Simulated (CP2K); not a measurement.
# AlNi3 (Pm-3m) in CP2K: equation of state

Aim: energy against volume of AlNi3 in PBEsol, for its equilibrium volume and stiffness.

Everything below comes from runs of CP2K 2026.2. Logs are shortened: lines on timing, memory, paths and dates and some standing lists are left out, and cuts for length are marked.

## (1) The crystal as given

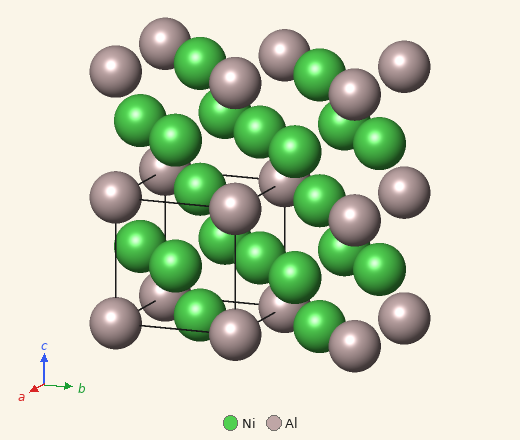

The structure, seen slightly off an axis (nickel green, aluminium light grey).

The cell is a database's computed one.

## (2) Single point, PBEsol, collinear spin, ferromagnetic start, 10.93 Å³/atom

Input file alni3_eos.inp:

```
&GLOBAL
  PROJECT alni3_eos
  RUN_TYPE ENERGY_FORCE
  PRINT_LEVEL LOW
&END GLOBAL
&FORCE_EVAL
  METHOD QS
  STRESS_TENSOR ANALYTICAL
  &DFT
    BASIS_SET_FILE_NAME BASIS_MOLOPT_UCL
    BASIS_SET_FILE_NAME BASIS_MOLOPT_UZH
    POTENTIAL_FILE_NAME GTH_POTENTIALS
    UKS T
    MULTIPLICITY 4
    &MGRID
      CUTOFF 600
      REL_CUTOFF 60
      NGRIDS 4
    &END MGRID
    &QS
      METHOD GPW
      EPS_DEFAULT 1.0E-10
    &END QS
    &KPOINTS
      SCHEME MONKHORST-PACK 8 8 8
      GAMMA_CENTERED T
      SYMMETRY T
      SYMMETRY_BACKEND SPGLIB
    &END KPOINTS
    &SCF
      SCF_GUESS ATOMIC
      EPS_SCF 1.0E-6
      MAX_SCF 150
      ADDED_MOS 23 26
      CHOLESKY OFF
      EPS_EIGVAL 1.0E-7
      &DIAGONALIZATION ON
        ALGORITHM STANDARD
      &END DIAGONALIZATION
      &MIXING ON
        METHOD PULAY_MIXING
        ALPHA 0.4
        BETA 1.5
        NBUFFER 6
      &END MIXING
      &SMEAR ON
        METHOD FERMI_DIRAC
        ELECTRONIC_TEMPERATURE [K] 580.226
      &END SMEAR
    &END SCF
    &XC
      &XC_FUNCTIONAL
        &PBE
          PARAMETRIZATION PBESOL
        &END PBE
      &END XC_FUNCTIONAL
    &END XC
    &PRINT
      &KPOINTS ON
      &END KPOINTS
      &MULLIKEN ON
      &END MULLIKEN
      &MO ON
        ENERGIES T
        OCCUPATION_NUMBERS T
        &EACH
          QS_SCF 0
        &END EACH
        ADD_LAST NUMERIC
      &END MO
    &END PRINT
  &END DFT
  &SUBSYS
    &CELL
      A 3.5230547267 0.0000000000 0.0000000000
      B 0.0000000000 3.5230547267 0.0000000000
      C 0.0000000000 0.0000000000 3.5230547267
      PERIODIC XYZ
    &END CELL
    &COORD
      SCALED
      Ni  0.5000000000 0.5000000000 0.0000000000
      Ni  0.5000000000 0.0000000000 0.5000000000
      Ni  0.0000000000 0.5000000000 0.5000000000
      Al  0.0000000000 0.0000000000 0.0000000000
    &END COORD
    &KIND Ni
      BASIS_SET TZVP-MOLOPT-SR-GTH-q18
      POTENTIAL GTH-PBE-q18
      MAGNETIZATION 1.0
    &END KIND
    &KIND Al
      BASIS_SET TZVP-MOLOPT-PBE-GTH-q3
      POTENTIAL GTH-PBE-q3
      POTENTIAL_FILE_NAME POTENTIAL_UZH
    &END KIND
    &PRINT
      &ATOMIC_COORDINATES ON
      &END ATOMIC_COORDINATES
      &CELL ON
      &END CELL
    &END PRINT
  &END SUBSYS
  &PRINT
    &FORCES ON
    &END FORCES
    &STRESS_TENSOR ON
    &END STRESS_TENSOR
  &END PRINT
&END FORCE_EVAL
```

Potentials or basis: GTH_POTENTIALS Ni GTH-PBE-q18; POTENTIAL_UZH Al GTH-PBE-q3; TZVP-MOLOPT-SR-GTH, TZVP-MOLOPT-PBE-GTH basis.

Launch:

```console
$ OMP_NUM_THREADS=1 mpirun -n 3 cp2k.psmp -i alni3_eos.inp -o alni3_eos.out
```

alni3_eos.out:

```text

 CP2K| version string:                                       CP2K version 2026.2
 CP2K| Input file name                                             alni3_eos.inp

 GLOBAL| Force Environment number                                              1
 GLOBAL| Basis set file name                                    BASIS_MOLOPT_UCL
 GLOBAL| Potential file name                                      GTH_POTENTIALS
 GLOBAL| MM Potential file name                                     MM_POTENTIAL
 GLOBAL| Coordinate file name                                      __STD_INPUT__
 GLOBAL| Method name                                                        CP2K
 GLOBAL| Project name                                                  alni3_eos
 GLOBAL| Run type                                                   ENERGY_FORCE
 GLOBAL| FFT library                                                       FFTW3
 GLOBAL| Diagonalization library                                       ScaLAPACK
 GLOBAL| Cholesky decomposition library                                ScaLAPACK
 GLOBAL| DGEMM library                                                      BLAS
 GLOBAL| Direct generalized diagonalization requested                          F
 GLOBAL| Matrix multiplication library                                 ScaLAPACK
 GLOBAL| Global print level                                                  LOW
 GLOBAL| Total number of message passing processes                             3
 GLOBAL| Number of threads for this process                                    1
 GLOBAL| CPU model name                                                  UNKNOWN

 CELL| Volume [angstrom^3]:                                            43.727854
 CELL| Vector a [angstrom]:       3.523     0.000     0.000   |a| =     3.523055
 CELL| Vector b [angstrom]:       0.000     3.523     0.000   |b| =     3.523055
 CELL| Vector c [angstrom]:       0.000     0.000     3.523   |c| =     3.523055
 CELL| Angle (b,c), alpha [degree]:                                    90.000000
 CELL| Angle (a,c), beta  [degree]:                                    90.000000
 CELL| Angle (a,b), gamma [degree]:                                    90.000000
 CELL| Numerically orthorhombic:                                             YES
 CELL| Periodicity                                                           XYZ

 CELL_REF| Volume [angstrom^3]:                                        43.727854
 CELL_REF| Vector a [angstrom     3.523     0.000     0.000   |a| =     3.523055
 CELL_REF| Vector b [angstrom     0.000     3.523     0.000   |b| =     3.523055
 CELL_REF| Vector c [angstrom     0.000     0.000     3.523   |c| =     3.523055
 CELL_REF| Angle (b,c), alpha [degree]:                                90.000000
 CELL_REF| Angle (a,c), beta  [degree]:                                90.000000
 CELL_REF| Angle (a,b), gamma [degree]:                                90.000000
 CELL_REF| Numerically orthorhombic:                                         YES
 CELL_REF| Periodicity                                                       XYZ

[... 9 lines left out ...]

  Total number of            - Atomic kinds:                                   2
                             - Atoms:                                          4
                             - Shell sets:                                     4
                             - Shells:                                        40
                             - Primitive Cartesian functions:                 22
                             - Cartesian basis functions:                    141
                             - Spherical basis functions:                    122

  Maximum angular momentum of- Orbital basis functions:                        3
                             - Local part of the GTH pseudopotential:          2
                             - Non-local part of the GTH pseudopotential:      3

 MODULE QUICKSTEP: ATOMIC COORDINATES IN ANGSTROM

[... 27 lines left out ...]
    14 Pulay/Diag. 0.40E+00    7.0     0.00000125      -509.4348588372 -2.22E-04
    15 Pulay/Diag. 0.40E+00    7.2     0.00000046      -509.4347431289  1.16E-04

  *** SCF run converged in    15 steps ***

  Electronic density on regular grids:        -56.9999999932        0.0000000068
  Core density on regular grids:               56.9999999983       -0.0000000017
  Total charge density on r-space grids:        0.0000000050
  Total charge density g-space grids:           0.0000000050

  Overlap energy of the core charge distribution:               0.00000000000002
  Self energy of the core charge distribution:               -789.05931009716335
  Core Hamiltonian energy:                                    220.09805228368654
  Hartree energy:                                             110.56303497837180
  Exchange-correlation energy:                                -51.03551477989648
  Electronic entropic energy:                                  -0.00100552259061
  Fermi energy:                                                 0.44344394047055

  Total energy:                                              -509.43474312889293
  Total energy (extrapolated to T->0):                       -509.43424036759762

 MO| ALPHA EIGENVALUES AND OCCUPATION NUMBERS FOR K POINT 1
 MO|
 MO|  Index      Eigenvalue [a.u.]        Eigenvalue [eV]             Occupation
 MO|      1              -3.438616             -93.569511               1.000000
 MO|      2              -3.438451             -93.565022               1.000000
 MO|      3              -3.438451             -93.565020               1.000000
 MO|      4              -1.849371             -50.323949               1.000000
 MO|      5              -1.848266             -50.293883               1.000000
 MO|      6              -1.848266             -50.293882               1.000000
[... 45 lines left out ...]
 MO|     52               1.568782              42.688738               0.000000
 MO|     53               1.619700              44.074268               0.000000
[... 765 lines left out ...]
 MO|     52               1.624022              44.191900               0.000000
 MO|     53               1.662612              45.241965               0.000000
 MO| Sum:                                                              28.329912
 MO| E(Fermi):            0.443444 a.u.         12.066723 eV

 [... the levels of further k-points ...]

  Integrated spin density:                                          0.7444165984
  Integrated absolute spin density:                                 0.9296860497

 !-----------------------------------------------------------------------------!
                     Mulliken Population Analysis

 #  Atom  Element  Kind  Atomic population (alpha,beta) Net charge  Spin moment
       1     Ni       1         9.266831     9.006942    -0.273773     0.259890
       2     Ni       1         9.266831     9.006941    -0.273772     0.259890
       3     Ni       1         9.266831     9.006942    -0.273773     0.259889
       4     Al       2         1.071715     1.106967     0.821318    -0.035252
 # Total charge and spin       28.872208    28.127792     0.000000     0.744417

 !-----------------------------------------------------------------------------!

 ENERGY| Total FORCE_EVAL ( QS ) energy [hartree]           -509.434746554648996

 FORCES| Atomic forces [hartree/bohr]
 FORCES|   Atom     x               y               z               |f|
 FORCES|      1 -2.25981159E-08 -2.26012820E-08  2.24386410E-08   3.90510614E-08
 FORCES|      2 -2.25950706E-08  2.24460733E-08 -2.25879677E-08   3.90458667E-08
 FORCES|      3  2.24431783E-08 -2.25993314E-08 -2.25895442E-08   3.90475805E-08
 FORCES|      4  8.41206727E-11  8.87781603E-11  7.27808583E-11   1.42319720E-10
 FORCES| Sum    -2.26658875E-08 -2.26657619E-08 -2.26660900E-08
 FORCES| Total atomic force                                       3.92585131E-08

 STRESS| Analytical stress tensor [bar]
 STRESS|                        x                   y                   z
 STRESS|      x        4.59478837582E+03  -6.75102622788E-03  -6.74967478628E-03
 STRESS|      y       -6.75102622788E-03   4.59474693009E+03  -6.74970527138E-03
 STRESS|      z       -6.74967478628E-03  -6.74970527138E-03   4.59477091329E+03
 STRESS| 1/3 Trace                                             4.59476873973E+03
 STRESS| Determinant                                           9.70042971044E+10

 STRESS| Eigenvectors and eigenvalues of the analytical stress tensor [bar]
 STRESS|                        1                   2                   3
 STRESS| Eigenvalues   4.59474361586E+03   4.59477149012E+03   4.59479111322E+03
 STRESS|      x           0.184180009071      0.239563517447      0.953250777795
 STRESS|      y           0.942579040543     -0.317958506313     -0.102211254722
 STRESS|      z           0.278608105746      0.917339473353     -0.284369151002
```

Wall time 2.1 min (3 MPI ranks of Arm Neoverse V1, shared host).

Results:

| Item | Value |
| --- | --- |
| Free energy | -13862.4244 eV |
| Pressure | 0.5 GPa |
| Net moment | 0.74 μB per cell |
| Absolute moment | 0.93 μB per cell |
| Site moments | Ni +0.26; Al -0.04 μB |
| Mulliken charges | Ni -0.27; Al +0.82 e |

Caveat: Mulliken charges move with the basis; the potentials were made for another functional, which shifts forces and pressure; the basis of atomic orbitals isn't converged, which shifts pressures, moduli and gaps.

## (3) Single point, PBEsol, collinear spin, ferromagnetic start, 10.71 Å³/atom (volume scaled by 0.98)

Changes to alni3_eos.inp since step 2:

```diff
@@ -14,2 +14,3 @@
     MULTIPLICITY 4
+    WFN_RESTART_FILE_NAME previous-RESTART.kp
     &MGRID
@@ -30,3 +31,3 @@
     &SCF
-      SCF_GUESS ATOMIC
+      SCF_GUESS RESTART
       EPS_SCF 1.0E-6
@@ -74,5 +75,5 @@
     &CELL
-      A 3.5230547267 0.0000000000 0.0000000000
-      B 0.0000000000 3.5230547267 0.0000000000
-      C 0.0000000000 0.0000000000 3.5230547267
+      A 3.4994093517 0.0000000000 0.0000000000
+      B 0.0000000000 3.4994093517 0.0000000000
+      C 0.0000000000 0.0000000000 3.4994093517
       PERIODIC XYZ
```

Potentials or basis: GTH_POTENTIALS Ni GTH-PBE-q18; POTENTIAL_UZH Al GTH-PBE-q3; TZVP-MOLOPT-SR-GTH, TZVP-MOLOPT-PBE-GTH basis.

Launch:

```console
$ OMP_NUM_THREADS=1 mpirun -n 3 cp2k.psmp -i alni3_eos.inp -o alni3_eos.out
```

Run time: 2.8 min. Hardware: 3 MPI ranks of Arm Neoverse V1, shared host.

Results (log left out):

| Property | Result |
| --- | --- |
| Free energy | -13862.4104 eV |
| Pressure | 4.8 GPa |
| Net moment | 0.73 μB per cell |
| Absolute moment | 0.91 μB per cell |
| Site moments | Ni +0.26; Al -0.03 μB |
| Mulliken charges | Ni -0.28; Al +0.85 e |

Caveat: Mulliken charges move with the basis; the potentials were made for another functional, which shifts forces and pressure; the basis of atomic orbitals isn't converged, which shifts pressures, moduli and gaps.

## (4) Single point, PBEsol, collinear spin, ferromagnetic start, 11.15 Å³/atom (volume scaled by 1.02)

Changes to alni3_eos.inp since step 3:

```diff
@@ -75,5 +75,5 @@
     &CELL
-      A 3.4994093517 0.0000000000 0.0000000000
-      B 0.0000000000 3.4994093517 0.0000000000
-      C 0.0000000000 0.0000000000 3.4994093517
+      A 3.5463868949 0.0000000000 0.0000000000
+      B 0.0000000000 3.5463868949 0.0000000000
+      C 0.0000000000 0.0000000000 3.5463868949
       PERIODIC XYZ
```

Launch:

```console
$ OMP_NUM_THREADS=1 mpirun -n 3 cp2k.psmp -i alni3_eos.inp -o alni3_eos.out
```

It took 3.8 min on 3 MPI ranks of Arm Neoverse V1, shared host.

Results (log left out):

- Free energy: -13862.4163 eV
- Pressure: -3.4 GPa
- Net moment: 0.76 μB per cell
- Absolute moment: 0.95 μB per cell
- Site moments: Ni +0.26; Al -0.04 μB
- Mulliken charges: Ni -0.26; Al +0.79 e

Caveat: Mulliken charges move with the basis; the potentials were made for another functional, which shifts forces and pressure; the basis of atomic orbitals isn't converged, which shifts pressures, moduli and gaps.

## (5) Single point, PBEsol, collinear spin, ferromagnetic start, 10.49 Å³/atom (volume scaled by 0.96)

Changes to alni3_eos.inp since step 4:

```diff
@@ -75,5 +75,5 @@
     &CELL
-      A 3.5463868949 0.0000000000 0.0000000000
-      B 0.0000000000 3.5463868949 0.0000000000
-      C 0.0000000000 0.0000000000 3.5463868949
+      A 3.4754400422 0.0000000000 0.0000000000
+      B 0.0000000000 3.4754400422 0.0000000000
+      C 0.0000000000 0.0000000000 3.4754400422
       PERIODIC XYZ
```

Launch:

```console
$ OMP_NUM_THREADS=1 mpirun -n 3 cp2k.psmp -i alni3_eos.inp -o alni3_eos.out
```

It took 1.9 min on 3 MPI ranks of Arm Neoverse V1, shared host.

The run converged. Its results:

```
Free energy      : -13862.3716 eV
Pressure         : 9.5 GPa
Net moment       : 0.71 μB per cell
Absolute moment  : 0.88 μB per cell
Site moments     : Ni +0.25; Al -0.03 μB
Mulliken charges : Ni -0.29; Al +0.88 e
```

Caveat: Mulliken charges move with the basis; the potentials were made for another functional, which shifts forces and pressure; the basis of atomic orbitals isn't converged, which shifts pressures, moduli and gaps.

## (6) Single point, PBEsol, collinear spin, ferromagnetic start, 11.37 Å³/atom (volume scaled by 1.04)

Changes to alni3_eos.inp since step 5:

```diff
@@ -75,5 +75,5 @@
     &CELL
-      A 3.4754400422 0.0000000000 0.0000000000
-      B 0.0000000000 3.4754400422 0.0000000000
-      C 0.0000000000 0.0000000000 3.4754400422
+      A 3.5694160265 0.0000000000 0.0000000000
+      B 0.0000000000 3.5694160265 0.0000000000
+      C 0.0000000000 0.0000000000 3.5694160265
       PERIODIC XYZ
```

Potentials or basis: GTH_POTENTIALS Ni GTH-PBE-q18; POTENTIAL_UZH Al GTH-PBE-q3; TZVP-MOLOPT-SR-GTH, TZVP-MOLOPT-PBE-GTH basis.

Launch:

```console
$ OMP_NUM_THREADS=1 mpirun -n 3 cp2k.psmp -i alni3_eos.inp -o alni3_eos.out
```

It took 1.9 min on 3 MPI ranks of Arm Neoverse V1, shared host.

It converged, with:

* Free energy: -13862.3883 eV
* Pressure: -6.8 GPa
* Net moment: 0.77 μB per cell
* Absolute moment: 0.96 μB per cell
* Site moments: Ni +0.27; Al -0.04 μB
* Mulliken charges: Ni -0.26; Al +0.77 e

Caveat: Mulliken charges move with the basis; the potentials were made for another functional, which shifts forces and pressure; the basis of atomic orbitals isn't converged, which shifts pressures, moduli and gaps.

## (7) Single point, PBEsol, collinear spin, ferromagnetic start, 10.28 Å³/atom (volume scaled by 0.94)

Changes to alni3_eos.inp since step 6:

```diff
@@ -75,5 +75,5 @@
     &CELL
-      A 3.5694160265 0.0000000000 0.0000000000
-      B 0.0000000000 3.5694160265 0.0000000000
-      C 0.0000000000 0.0000000000 3.5694160265
+      A 3.4511354705 0.0000000000 0.0000000000
+      B 0.0000000000 3.4511354705 0.0000000000
+      C 0.0000000000 0.0000000000 3.4511354705
       PERIODIC XYZ
```

Launch:

```console
$ OMP_NUM_THREADS=1 mpirun -n 3 cp2k.psmp -i alni3_eos.inp -o alni3_eos.out
```

It took 2.6 min on 3 MPI ranks of Arm Neoverse V1, shared host.

Results (log left out):

```yaml
Free_energy: -13862.3052 eV
Pressure: 14.9 GPa
Net_moment: 0.69 μB per cell
Absolute_moment: 0.85 μB per cell
Site_moments: Ni +0.24; Al -0.03 μB
Mulliken_charges: Ni -0.30; Al +0.91 e
```

Caveat: Mulliken charges move with the basis; the potentials were made for another functional, which shifts forces and pressure; the basis of atomic orbitals isn't converged, which shifts pressures, moduli and gaps.

## (8) Single point, PBEsol, collinear spin, ferromagnetic start, 11.59 Å³/atom (volume scaled by 1.06)

Changes to alni3_eos.inp since step 7:

```diff
@@ -75,5 +75,5 @@
     &CELL
-      A 3.4511354705 0.0000000000 0.0000000000
-      B 0.0000000000 3.4511354705 0.0000000000
-      C 0.0000000000 0.0000000000 3.4511354705
+      A 3.5921517734 0.0000000000 0.0000000000
+      B 0.0000000000 3.5921517734 0.0000000000
+      C 0.0000000000 0.0000000000 3.5921517734
       PERIODIC XYZ
```

Launch:

```console
$ OMP_NUM_THREADS=1 mpirun -n 3 cp2k.psmp -i alni3_eos.inp -o alni3_eos.out
```

Wall time 1.9 min (3 MPI ranks of Arm Neoverse V1, shared host).

The run converged. Its results:

```
Free energy      : -13862.3425 eV
Pressure         : -9.9 GPa
Net moment       : 0.77 μB per cell
Absolute moment  : 0.98 μB per cell
Site moments     : Ni +0.27; Al -0.04 μB
Mulliken charges : Ni -0.25; Al +0.74 e
```

Caveat: Mulliken charges move with the basis; the potentials were made for another functional, which shifts forces and pressure; the basis of atomic orbitals isn't converged, which shifts pressures, moduli and gaps.

## (9) Equation of state, PBEsol, collinear spin, ferromagnetic start

Potentials or basis: GTH_POTENTIALS Ni GTH-PBE-q18; POTENTIAL_UZH Al GTH-PBE-q3; TZVP-MOLOPT-SR-GTH, TZVP-MOLOPT-PBE-GTH basis.

This step only gathers the single runs of the series.

What came out:

| Item | Value |
| --- | --- |
| Equilibrium volume | 10.96 Å³/atom |
| Bulk modulus | 201 GPa |
| Pressure derivative of the bulk modulus | 4.6 |

Energy against volume, from the lowest point:
```
volume (Å³/atom)  energy (meV/atom)
          10.276              29.81
          10.495              13.20
          10.713               3.50
          10.932               0.00
          11.151               2.04
          11.369               9.04
          11.588              20.48
```

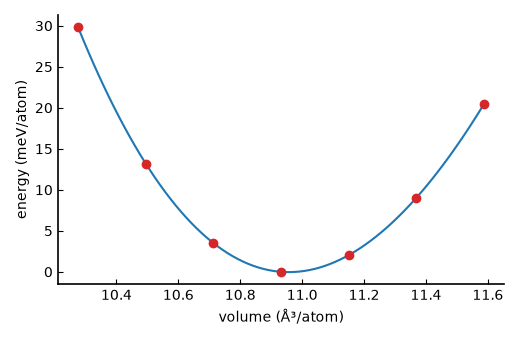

Energy against volume with the fitted curve.

Caveat: the potentials were made for another functional, which shifts forces and pressure; the basis of atomic orbitals isn't converged, which shifts pressures, moduli and gaps.
